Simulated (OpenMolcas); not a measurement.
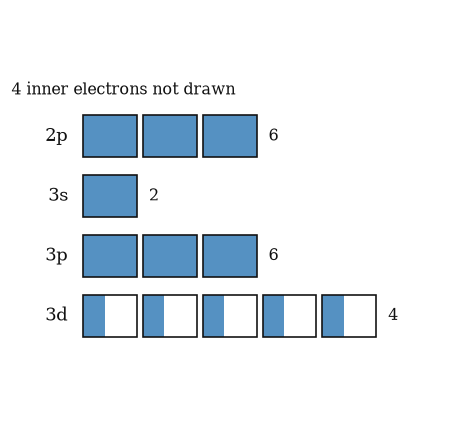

The outer shells of the leading configuration of the lowest level: a box for each of the 2l + 1 orbitals, shaded by the share of the shell that is filled, with the electron count at the right.

# Multiconfigurational calculation: Cr²⁺ (part 1 of 2)

Cr²⁺, among 5 point charges of −2 e at 2.13 Å, square pyramid (C4v), axial distortion 0.92, whose field is part of the energies. Computed at this level: state-averaged CASSCF, active space 4 electrons in the shell 3d, basis ANO-RCC-VTZP, DKH2 scalar Hamiltonian, spin-orbit coupling by RASSI with atomic mean-field integrals (OpenMolcas).

**Summary**

- outcome: converged
- energy of the lowest spin-free term: −1053.95689 hartree
- energy of the lowest spin-orbit level: −1053.95701 hartree
- largest spread among components of a term: 0.0 cm⁻¹
- hardware: 1 CPU thread, shared host
- wall time: 28 s

**Remarks**

Without dynamic correlation the splittings between terms come out too large, often by 20 to 50 %. Limits: point charges lack covalency, field too small at true ligand charges; small active space favours high spin, ground spin may be wrong.

**The input**
```
&GATEWAY
Coord
1

Cr 0.0 0.0 0.0
Basis=ANO-RCC-VTZP
Group=NoSym
NoMove
AngMom=0.0 0.0 0.0
AMFI
XField
5 Angstrom 0
2.130000 0.000000 0.000000 -2.000000
0.000000 2.130000 0.000000 -2.000000
-2.130000 0.000000 0.000000 -2.000000
0.000000 -2.130000 0.000000 -2.000000
0.000000 0.000000 1.959600 -2.000000
&SEWARD
&RASSCF
FileOrb=start.orb
Symmetry=1
Spin=5
nActEl=4 0 0
Inactive=9
Ras2=5
CIRoot=5 5 1
SDav=5
CIMx=300
Iter=120 100
PrWF=0.3
OrbListing=Nothing
MaxOrb=0
SupSym
1
15 10 11 12 13 14 27 28 29 30 31 32 33 34 35 36
>>> COPY $Project.JobIph JOB001
&RASSCF
FileOrb=start.orb
Symmetry=1
Spin=3
nActEl=4 0 0
Inactive=9
Ras2=5
CIRoot=45 45 1
SDav=45
CIMx=300
Iter=120 100
PrWF=0.3
OrbListing=Nothing
MaxOrb=0
SupSym
1
15 10 11 12 13 14 27 28 29 30 31 32 33 34 35 36
>>> COPY $Project.JobIph JOB002
&RASSCF
FileOrb=start.orb
Symmetry=1
Spin=1
nActEl=4 0 0
Inactive=9
Ras2=5
CIRoot=50 50 1
SDav=50
CIMx=300
Iter=120 100
PrWF=0.3
OrbListing=Nothing
MaxOrb=0
SupSym
1
15 10 11 12 13 14 27 28 29 30 31 32 33 34 35 36
>>> COPY $Project.JobIph JOB003
&RASSI
NrOfJobIphs=3 5 45 50
1 2 3 4 5
1 2 3 4 5 6 7 8 9 10 11 12 13 14 15 16 17 18 19 20 21 22 23 24 25 26 27
28 29 30 31 32 33 34 35 36 37 38 39 40 41 42 43 44 45
1 2 3 4 5 6 7 8 9 10 11 12 13 14 15 16 17 18 19 20 21 22 23 24 25 26 27
28 29 30 31 32 33 34 35 36 37 38 39 40 41 42 43 44 45 46 47 48 49 50
IphNames
JOB001
JOB002
JOB003
EJob
SpinOrbit
DIPRint=1.0
SOCoupling=1000.0
Subsets=2
Property=9
'ANGMOM' 1 'ANGMOM' 2 'ANGMOM' 3 'MLTPL  1' 1 'MLTPL  1' 2 'MLTPL  1' 3
'AMFI' 1 'AMFI' 2 'AMFI' 3
SOProperty=3
'ANGMOM' 1 'ANGMOM' 2 'ANGMOM' 3
```

The file start.orb holds starting orbitals from an earlier step. A driver script formed the levels outside the program, from RASSI's spin-orbit matrix and the active-space energies, averaged over the components of each term or state.

Launched with:
```bash
OMP_NUM_THREADS=1 MOLCAS_MEM=1689 MOLCAS_PROJECT=a pymolcas a.inp > a.log  # once for each step of the input, in one work folder
```

**Log (extracts)**
```
--- SEWARD ---
Basis set label: CR.ANO-RCC...6S5P3D2F1G.

      Electronic valence basis set:
      ------------------
      Associated Effective Charge  24.000000 au
      Associated Actual Charge     24.000000 au
      Nuclear Model: Point charge

      Shell  nPrim  nBasis  Cartesian Spherical Contaminant
         s      21       6        X
         p      15       5        X
         d      10       3                 X
         f       6       2                 X
         g       4       1                 X
                  Relativistic Douglas-Kroll-Hess integrals:
                    - DKH order of Hamiltonian: 2
                    - DKH order of Properties : 0
                  Atomic mean-field integrals
--- RASSCF ---
Wave function specifications:
      -----------------------------

      Number of closed shell electrons          18
      Number of electrons in active shells       4
      Max number of holes in RAS1 space          0
      Max nr of electrons in RAS3 space          0
      Number of inactive orbitals                9
      Number of active orbitals                  5
      Number of secondary orbitals              45
      Spin quantum number                      2.0
      State symmetry                             1
Orbital specifications:
      -----------------------

      Symmetry species                           1
                                                 a
      Frozen orbitals                            0
      Inactive orbitals                          9
      Active orbitals                            5
      RAS1 orbitals                              0
      RAS2 orbitals                              5
      RAS3 orbitals                              0
      Secondary orbitals                        45
      Deleted orbitals                           0
      Number of basis functions                 59
      Number of CSFs                             5
      Number of root(s) required                 5
      Iter CI   SX   CI       RASSCF       Energy    max ROT     max BLB   max BLB  Level Ln srch  Step   QN
          iter iter root      energy       change     param      element    value   shift minimum  type update
 Nr of preliminary CI iterations:   1
      Total energies have been shifted. Add                -1000.00 au
        1   1   13    0   -53.85364087    0.00E+00   1.95E-01*  14  31 1  1.77E-01*  0.00   0.00    SX    NO
        2   1   17    0   -53.90888032   -5.52E-02* -1.38E-01*   9  23 1  1.76E-01*  0.00   0.00    SX    NO
        3   1   14    0   -53.90871622    1.64E-04*  1.26E-01*   8  22 1 -1.31E-01*  0.00   0.00    SX    NO
        4   1   16    0   -53.92004457   -1.13E-02*  1.10E-01*   9  23 1  1.16E-01*  0.00   0.00    SX    NO
        5   1   14    0   -53.91860911    1.44E-03* -3.38E-02    9  23 1 -1.01E-01*  0.00   0.49    LS   YES
        6   1   14    0   -53.93156655   -1.30E-02* -4.16E-02    8  22 1 -3.31E-02*  0.00   1.65    SX   YES
        7   1   15    0   -53.93321999   -1.65E-03*  1.38E-02    9  23 1  2.68E-02*  0.00   0.63    QN   YES
        8   1   11    0   -53.93406772   -8.48E-04*  8.27E-04    9  23 1  7.37E-04*  0.00   0.99    QN   YES
        9   1    8    0   -53.93406936   -1.64E-06*  8.05E-05   11  33 1 -1.73E-04*  0.00   1.12    QN   YES
       10   1    7    0   -53.93406943   -6.64E-08*  1.14E-05    5  23 1 -2.64E-05   0.00   0.95    QN   YES
       11   1    4    0   -53.93406943   -6.86E-10  -1.67E-06   12  34 1  9.49E-07   0.00   0.97    QN   YES
      Convergence after 11 iterations
       12   1    4    0   -53.93406943   -5.23E-12  -1.67E-06   14  36 1 -4.26E-07   0.00   0.97    QN   YES
      Natural orbitals and occupation numbers for root  1
      sym 1:   1.000000   1.000000   1.000000   1.000000   0.000000
      Natural orbitals and occupation numbers for root  2
      sym 1:   0.000000   1.000000   1.000000   1.000000   1.000000
      Natural orbitals and occupation numbers for root  3
      sym 1:   1.000000   1.000000  -0.000000   1.000000   1.000000
::    RASSCF root number  1 Total energy:  -1053.95689205
::    RASSCF root number  2 Total energy:  -1053.93746364
::    RASSCF root number  3 Total energy:  -1053.93420332
::    RASSCF root number  4 Total energy:  -1053.92089406
::    RASSCF root number  5 Total energy:  -1053.92089406
--- RASSCF ---
Wave function specifications:
      -----------------------------

      Number of closed shell electrons          18
      Number of electrons in active shells       4
      Max number of holes in RAS1 space          0
      Max nr of electrons in RAS3 space          0
      Number of inactive orbitals                9
      Number of active orbitals                  5
      Number of secondary orbitals              45
      Spin quantum number                      1.0
      State symmetry                             1
Orbital specifications:
      -----------------------

      Symmetry species                           1
                                                 a
      Frozen orbitals                            0
      Inactive orbitals                          9
      Active orbitals                            5
      RAS1 orbitals                              0
      RAS2 orbitals                              5
      RAS3 orbitals                              0
      Secondary orbitals                        45
      Deleted orbitals                           0
      Number of basis functions                 59
      Number of CSFs                            45
      Number of root(s) required                45
      Iter CI   SX   CI       RASSCF       Energy    max ROT     max BLB   max BLB  Level Ln srch  Step   QN
          iter iter root      energy       change     param      element    value   shift minimum  type update
 Nr of preliminary CI iterations:   1
      Total energies have been shifted. Add                -1000.00 au
        1   1   11    0   -53.79557654    0.00E+00  -3.83E-02   12  29 1 -1.65E-02*  0.00   0.00    SX    NO
        2   1   14    0   -53.79616465   -5.88E-04* -2.99E-02    7  23 1 -2.82E-02*  0.00   0.00    SX    NO
        3   1   14    0   -53.79633532   -1.71E-04*  2.86E-02    7  23 1  2.50E-02*  0.00   0.00    SX    NO
        4   1   14    0   -53.79634564   -1.03E-05*  2.73E-02    7  23 1 -2.49E-02*  0.00   0.00    SX    NO
        5   1   14    0   -53.79646099   -1.15E-04* -1.25E-02    7  23 1  2.39E-02*  0.00   0.52    LS   YES
        6   1   11    0   -53.79719296   -7.32E-04* -4.03E-04    7  23 1  1.54E-03*  0.00   1.05    QN   YES
        7   1    8    0   -53.79719498   -2.02E-06*  8.69E-05   11  33 1 -8.93E-05   0.00   0.98    QN   YES
        8   1    6    0   -53.79719500   -1.83E-08*  1.37E-05    3  23 1 -1.10E-05   0.00   0.87    QN   YES
        9   1    3    0   -53.79719500   -4.35E-10   2.50E-07    7  23 1  5.68E-07   0.00   1.00    QN   YES
      Convergence after  9 iterations
       10   1    3    0   -53.79719500   -5.00E-12   2.50E-07   11  28 1  1.05E-07   0.00   1.00    QN   YES
      Natural orbitals and occupation numbers for root  1
      sym 1:   0.970399   1.784240   0.167380   1.028777   0.049204
      Natural orbitals and occupation numbers for root  2
      sym 1:   1.784240   1.028777   0.167380   0.970399   0.049204
      Natural orbitals and occupation numbers for root  3
      sym 1:   1.304388   0.997286   0.997286   0.656182   0.044858
::    RASSCF root number  1 Total energy:  -1053.87263513
::    RASSCF root number  2 Total energy:  -1053.87263513
::    RASSCF root number  3 Total energy:  -1053.86486665
::    RASSCF root number  4 Total energy:  -1053.86184012
::    RASSCF root number  5 Total energy:  -1053.85605642
::    RASSCF root number  6 Total energy:  -1053.85605642
::    RASSCF root number  7 Total energy:  -1053.85575285
::    RASSCF root number  8 Total energy:  -1053.85261684
::    RASSCF root number  9 Total energy:  -1053.84769219
::    RASSCF root number 10 Total energy:  -1053.84616294
::    RASSCF root number 11 Total energy:  -1053.84616294
::    RASSCF root number 12 Total energy:  -1053.84328526
::    RASSCF root number 13 Total energy:  -1053.84203382
::    RASSCF root number 14 Total energy:  -1053.83901097
::    RASSCF root number 15 Total energy:  -1053.83310726
::    RASSCF root number 16 Total energy:  -1053.83211939
::    RASSCF root number 17 Total energy:  -1053.83211939
::    RASSCF root number 18 Total energy:  -1053.82610412
::    RASSCF root number 19 Total energy:  -1053.82610412
::    RASSCF root number 20 Total energy:  -1053.82562053
::    RASSCF root number 21 Total energy:  -1053.82420851
::    RASSCF root number 22 Total energy:  -1053.82420851
::    RASSCF root number 23 Total energy:  -1053.82375800
::    RASSCF root number 24 Total energy:  -1053.81618567
::    RASSCF root number 25 Total energy:  -1053.81195566
::    RASSCF root number 26 Total energy:  -1053.81195566
::    RASSCF root number 27 Total energy:  -1053.80934072
::    RASSCF root number 28 Total energy:  -1053.80810913
::    RASSCF root number 29 Total energy:  -1053.80151762
::    RASSCF root number 30 Total energy:  -1053.80151762
--- RASSCF ---
Wave function specifications:
      -----------------------------

      Number of closed shell electrons          18
      Number of electrons in active shells       4
      Max number of holes in RAS1 space          0
      Max nr of electrons in RAS3 space          0
      Number of inactive orbitals                9
      Number of active orbitals                  5
      Number of secondary orbitals              45
      Spin quantum number                      0.0
      State symmetry                             1
Orbital specifications:
      -----------------------

      Symmetry species                           1
                                                 a
      Frozen orbitals                            0
      Inactive orbitals                          9
      Active orbitals                            5
      RAS1 orbitals                              0
      RAS2 orbitals                              5
      RAS3 orbitals                              0
      Secondary orbitals                        45
      Deleted orbitals                           0
      Number of basis functions                 59
      Number of CSFs                            50
      Number of root(s) required                50
      Iter CI   SX   CI       RASSCF       Energy    max ROT     max BLB   max BLB  Level Ln srch  Step   QN
          iter iter root      energy       change     param      element    value   shift minimum  type update
 Nr of preliminary CI iterations:   1
      Total energies have been shifted. Add                -1000.00 au
        1   1   10    0   -53.72957541    0.00E+00   1.68E-02   14  31 1 -7.99E-03*  0.00   0.00    SX    NO
        2   1   13    0   -53.72974432   -1.69E-04*  1.32E-02    7  23 1 -1.41E-02*  0.00   0.00    SX    NO
        3   1   13    0   -53.72977353   -2.92E-05*  1.27E-02    7  23 1  1.25E-02*  0.00   0.00    SX    NO
        4   1   13    0   -53.72978174   -8.21E-06*  1.21E-02    7  23 1 -1.26E-02*  0.00   0.00    SX    NO
        5   1   13    0   -53.72980130   -1.96E-05* -5.77E-03    7  23 1  1.21E-02*  0.00   0.51    LS   YES
        6   1   10    0   -53.72998952   -1.88E-04*  9.09E-05    9  22 1  3.77E-04*  0.00   1.03    QN   YES
        7   1    7    0   -53.72998966   -1.34E-07* -1.61E-05   11  33 1 -1.63E-05   0.00   0.98    QN   YES
        8   1    4    0   -53.72998966   -8.21E-10   2.45E-06    3  23 1 -2.40E-06   0.00   0.87    QN   YES
      Convergence after  8 iterations
        9   1    4    0   -53.72998966   -2.07E-11   2.45E-06    8  21 1  1.20E-07   0.00   0.87    QN   YES
      Natural orbitals and occupation numbers for root  1
      sym 1:   0.183257   1.555379   0.183442   1.555379   0.522543
      Natural orbitals and occupation numbers for root  2
      sym 1:   0.084708   1.066518   0.249905   1.677686   0.921183
      Natural orbitals and occupation numbers for root  3
      sym 1:   0.084708   1.677686   0.249905   1.066518   0.921183
::    RASSCF root number  1 Total energy:  -1053.83026657
::    RASSCF root number  2 Total energy:  -1053.82908520
::    RASSCF root number  3 Total energy:  -1053.82908520
::    RASSCF root number  4 Total energy:  -1053.82208688
::    RASSCF root number  5 Total energy:  -1053.81676369
::    RASSCF root number  6 Total energy:  -1053.81466486
::    RASSCF root number  7 Total energy:  -1053.81466486
::    RASSCF root number  8 Total energy:  -1053.81242943
::    RASSCF root number  9 Total energy:  -1053.80861394
::    RASSCF root number 10 Total energy:  -1053.80542272
::    RASSCF root number 11 Total energy:  -1053.80419570
::    RASSCF root number 12 Total energy:  -1053.80255579
::    RASSCF root number 13 Total energy:  -1053.80255579
::    RASSCF root number 14 Total energy:  -1053.79571520
::    RASSCF root number 15 Total energy:  -1053.79059612
::    RASSCF root number 16 Total energy:  -1053.78891060
::    RASSCF root number 17 Total energy:  -1053.78762167
::    RASSCF root number 18 Total energy:  -1053.78762167
::    RASSCF root number 19 Total energy:  -1053.78480264
::    RASSCF root number 20 Total energy:  -1053.76975771
::    RASSCF root number 21 Total energy:  -1053.76975771
::    RASSCF root number 22 Total energy:  -1053.76938249
::    RASSCF root number 23 Total energy:  -1053.76936001
::    RASSCF root number 24 Total energy:  -1053.76395393
::    RASSCF root number 25 Total energy:  -1053.75552454
::    RASSCF root number 26 Total energy:  -1053.75167391
::    RASSCF root number 27 Total energy:  -1053.75167391
::    RASSCF root number 28 Total energy:  -1053.74533915
::    RASSCF root number 29 Total energy:  -1053.74374466
::    RASSCF root number 30 Total energy:  -1053.74239397
```

(Continued in part 2.)
